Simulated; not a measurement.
**What a change does: single-point calculation on Cd₃Sn**

System: Cd₃Sn (P-6m2, 4 atoms in the cell).
Method of run A: DFT PBE, scalar-relativistic, plane waves, PAW, no spin polarisation.

The structure was made by swapping elements on the sites of another compound; it need not be a known phase. Text and figures count atoms from 1; the logs count them from 0 in places.

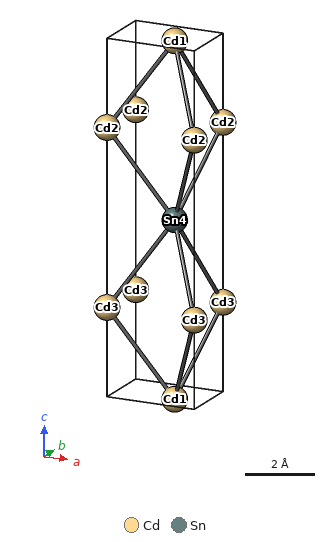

The structure as given in the input (ball-and-stick view of the cell of the calculation, seen slightly off an axis; atoms are numbered from 1 in the order of the input). An atom can appear more than once, as a periodic image.

The input, run A:
```yaml
crystal:
  lattice:
    - [3.5195184352, 0.0, 0.0]
    - [-1.7597592176, 3.0479923739, 0.0]
    - [0.0, 0.0, 10.5669637966]
  atoms:
    - { symbol: Cd, position: [0.66666667, 0.33333333, 0.0] }
    - { symbol: Cd, position: [0.0, 0.0, 0.751018] }
    - { symbol: Cd, position: [0.0, 0.0, 0.248982] }
    - { symbol: Sn, position: [0.66666667, 0.33333333, 0.5] }
basis:
  ecutwfc: 420
kpoints:
  mp_grid: { grid: [6, 6, 2] }
hamiltonian:
  xc: pbe
scf:
  occupations: { method: gaussian, width: 0.1 }
output:
  forces: true
  stress: true
  eigenvalues: true
```

Command:
```bash
dft run input.yaml --threads 1 --pin off --max-ram 1331MiB --backend cpu --events-out ev --progress --plain --runs-dir out
```

Hardware: 1 thread of Intel Xeon (Granite Rapids), 144 GiB of memory available, shared host.

Output, shortened to warnings, some set-up lines, iterations and results (run A):
```
Basis set: ecut = 420 eV, 2213 PW (Γ), exchange–correlation on 48×48×144 points (8 copies of the dense FFT grid, shifted against one another)
Symmetry: 12 space group operations
k-points: 14 of 72 (time reversal used)
Initial density: superposition of atomic densities (neutral atoms: chi_scale 0, normalization atom), corrected by the library's trained network
[...]
SCF iter   1: F=—  HF=-30787.110940 eV  |F-HF|=—  |Δ(HF+E_count)|=         —  Δρ=4.36e-3  dr2=4.01e-1  ethr=1.77e-3  ⟨swp⟩=8.4  Hψ=2477  notcnv=0  defer=6
SCF iter   2: F=—  HF=-30787.077359 eV  |F-HF|=—  |Δ(HF+E_count)|=   3.36e-2  Δρ=2.66e-3  dr2=1.06e-1  ethr=5.42e-4  ⟨swp⟩=1.9  Hψ=778  notcnv=0  defer=30
SCF iter   3: F=—  HF=-30787.068549 eV  |F-HF|=—  |Δ(HF+E_count)|=   8.81e-3  Δρ=1.24e-3  dr2=6.89e-3  ethr=1.43e-4  ⟨swp⟩=1.9  Hψ=624  notcnv=0  defer=30
SCF iter   4: F=—  HF=-30787.068606 eV  |F-HF|=—  |Δ(HF+E_count)|=   5.63e-5  Δρ=1.08e-3  dr2=1.41e-2  ethr=9.31e-6  ⟨swp⟩=2.0  Hψ=942  notcnv=0  defer=16
SCF iter   5: F=—  HF=-30787.067106 eV  |F-HF|=—  |Δ(HF+E_count)|=   1.50e-3  Δρ=2.83e-4  dr2=5.12e-4  ethr=9.31e-6  ⟨swp⟩=1.5  Hψ=634  notcnv=0  defer=15
SCF iter   6: F=—  HF=-30787.067036 eV  |F-HF|=—  |Δ(HF+E_count)|=   6.97e-5  Δρ=6.14e-5  dr2=7.53e-6  ethr=6.91e-7  ⟨swp⟩=1.9  Hψ=649  notcnv=0  defer=7
SCF iter   7: F=—  HF=-30787.067080 eV  |F-HF|=—  |Δ(HF+E_count)|=   4.37e-5  Δρ=1.71e-5  dr2=2.55e-6  ethr=1.02e-8  ⟨swp⟩=2.0  Hψ=946  notcnv=0  defer=7
SCF iter   8: F=—  HF=-30787.067080 eV  |F-HF|=—  |Δ(HF+E_count)|=   1.40e-7  Δρ=7.64e-6  dr2=2.13e-7  ethr=3.45e-9  ⟨swp⟩=1.4  Hψ=597  notcnv=0  defer=7
SCF iter   9: F=-30787.067080 eV  HF=-30787.067080 eV  |F-HF|=6.29e-8  |Δ(HF+E_count)|=   2.90e-8  Δρ=2.32e-6  dr2=6.72e-8  ethr=1.35e-10  ⟨swp⟩=7.9  Hψ=2284  notcnv=0
SCF 1 converged in 9 iterations: F = -30787.067080 eV  dr2 = 6.72e-8
SCF converged after 9 iterations
Free energy (F): -30787.067080 eV
Harris-Foulkes:  -30787.067080 eV  (|F-HF|=6.29e-8)
Internal energy: -30787.048135 eV  (E = F + TS)
E sigma→0 (E₀):  -30787.057607 eV
Entropy (-TS):   -0.018944 eV (-4.736 meV/atom)
Fermi energy:    10.299637 eV
--- Per-component energies (eV) ---
  E_band       = -1509.287152
  E_kinetic    = 1696.802594
  E_local      = -11369.343662  (includes V_loc(G=0)·N_el)
  E_nonlocal   = 63.987873
  E_hartree    = 5414.071068
  E_xc         = -910.845118
  E_vxc        = -757.935368  (∫ρ·V_xc dr)
  E_paw        = -16382.472655  (= ΣΔE_a)
  E_vpaw       = -1970.930480  (= ΣTr[D̂ρ^β])
  E_aug_tail   = 0.000041  (compensation charges beyond the density's cutoff)
  E_ewald      = -9299.248276
  E_smearing   = -0.018944  (= −TS)
  E_closure    = 0.000000  (closes the sum)
  Σ components = -30787.067080   (vs F -30787.067080, Δ=0.00e0)
--- Forces (eV/Å), atoms counted from 1 ---
  atom   1  Cd     0.00000000     0.00000000    -0.00000000
  atom   2  Cd    -0.00000000    -0.00000000     0.31797716
  atom   3  Cd     0.00000000    -0.00000000    -0.31797716
  atom   4  Sn     0.00000000    -0.00000000    -0.00000000
  max |Σ_I F_I| component: 5.55e-17 eV/Å
--- Stress (GPa, compression-positive) ---
       -3.648074       0.000000       0.000000
        0.000000      -3.648074      -0.000000
        0.000000      -0.000000      -2.635323
  P = ⅓ Tr σ = -3.3105 GPa (-33.105 kbar)
```

Run B used a changed input.

The two runs side by side:

```csv
quantity,run A,run B
outcome,converged,converged
free energy per atom (eV),−7696.7668,−7696.7841
"energy per atom, smearing taken to zero (eV)",−7696.7644,−7696.7829
gap on the mesh (eV),0.00,0.00
pressure (GPa),−3.31,−3.76
largest force (eV/Å),0.318,0.206
SCF iterations,9,7
irreducible k-points,14,57
plane waves at Γ,2213,2213
wall time (shared host),3.3 s,9.3 s
```

What was changed in the input?

The change (lines with − go, lines with + come):
```diff
-  mp_grid: { grid: [6, 6, 2] }
+  mp_grid: { grid: [12, 12, 4] }
```

The free energy of run B is 17.4 meV per atom lower, which measures how much it depends on this numerical setting. The pressure goes from −3.31 to −3.76 GPa. The largest force goes from 0.318 to 0.206 eV/Å. The SCF takes 7 iterations against 9. The irreducible k-points go from 14 to 57. On the same kind of shared host run B took about 2.8 times as long.

Output, shortened to warnings, some set-up lines, iterations and results (run B):
```
Basis set: ecut = 420 eV, 2213 PW (Γ), exchange–correlation on 48×48×144 points (8 copies of the dense FFT grid, shifted against one another)
Symmetry: 12 space group operations
k-points: 57 of 576 (time reversal used)
Initial density: superposition of atomic densities (neutral atoms: chi_scale 0, normalization atom), corrected by the library's trained network
[...]
SCF iter   1: F=—  HF=-30787.139931 eV  |F-HF|=—  |Δ(HF+E_count)|=         —  Δρ=1.42e-3  dr2=3.89e-2  ethr=1.77e-3  ⟨swp⟩=7.9  Hψ=10024  notcnv=0  defer=11
SCF iter   2: F=—  HF=-30787.139148 eV  |F-HF|=—  |Δ(HF+E_count)|=   7.83e-4  Δρ=1.05e-3  dr2=2.32e-2  ethr=5.26e-5  ⟨swp⟩=1.4  Hψ=3041  notcnv=0  defer=15
SCF iter   3: F=—  HF=-30787.136968 eV  |F-HF|=—  |Δ(HF+E_count)|=   2.18e-3  Δρ=4.01e-4  dr2=4.00e-3  ethr=3.13e-5  ⟨swp⟩=1.4  Hψ=2450  notcnv=0  defer=15
SCF iter   4: F=—  HF=-30787.136478 eV  |F-HF|=—  |Δ(HF+E_count)|=   4.90e-4  Δρ=2.13e-4  dr2=8.69e-5  ethr=5.41e-6  ⟨swp⟩=1.5  Hψ=2468  notcnv=0  defer=15
SCF iter   5: F=—  HF=-30787.136520 eV  |F-HF|=—  |Δ(HF+E_count)|=   4.21e-5  Δρ=5.06e-5  dr2=3.88e-6  ethr=1.17e-7  ⟨swp⟩=2.0  Hψ=3452  notcnv=0  defer=15
SCF iter   6: F=—  HF=-30787.136520 eV  |F-HF|=—  |Δ(HF+E_count)|=   2.99e-7  Δρ=1.66e-5  dr2=6.00e-7  ethr=5.25e-9  ⟨swp⟩=2.2  Hψ=3663  notcnv=0  defer=15
SCF iter   7: F=-30787.136520 eV  HF=-30787.136520 eV  |F-HF|=1.91e-9  |Δ(HF+E_count)|=   5.03e-8  Δρ=5.80e-6  dr2=4.45e-8  ethr=1.35e-10  ⟨swp⟩=10.1  Hψ=11483  notcnv=0
SCF 1 converged in 7 iterations: F = -30787.136520 eV  dr2 = 4.45e-8
SCF converged after 7 iterations
Free energy (F): -30787.136520 eV
Harris-Foulkes:  -30787.136520 eV  (|F-HF|=1.91e-9)
Internal energy: -30787.126624 eV  (E = F + TS)
E sigma→0 (E₀):  -30787.131572 eV
Entropy (-TS):   -0.009896 eV (-2.474 meV/atom)
Fermi energy:    10.238669 eV
--- Per-component energies (eV) ---
  E_band       = -1511.581082
  E_kinetic    = 1696.365175
  E_local      = -11367.032655  (includes V_loc(G=0)·N_el)
  E_nonlocal   = 64.231173
  E_hartree    = 5411.946251
  E_xc         = -910.601980
  E_vxc        = -757.632580  (∫ρ·V_xc dr)
  E_paw        = -16382.786354  (= ΣΔE_a)
  E_vpaw       = -1971.395959  (= ΣTr[D̂ρ^β])
  E_aug_tail   = 0.000041  (compensation charges beyond the density's cutoff)
  E_ewald      = -9299.248276
  E_smearing   = -0.009896  (= −TS)
  E_closure    = 0.000000  (closes the sum)
  Σ components = -30787.136520   (vs F -30787.136520, Δ=0.00e0)
--- Forces (eV/Å), atoms counted from 1 ---
  atom   1  Cd     0.00000000    -0.00000000    -0.00000000
  atom   2  Cd    -0.00000000    -0.00000000     0.20568893
  atom   3  Cd     0.00000000    -0.00000000    -0.20568893
  atom   4  Sn     0.00000000    -0.00000000    -0.00000000
  max |Σ_I F_I| component: 6.42e-17 eV/Å
--- Stress (GPa, compression-positive) ---
       -3.564914       0.000000       0.000000
        0.000000      -3.564914      -0.000000
        0.000000      -0.000000      -4.145069
  P = ⅓ Tr σ = -3.7583 GPa (-37.583 kbar)
```
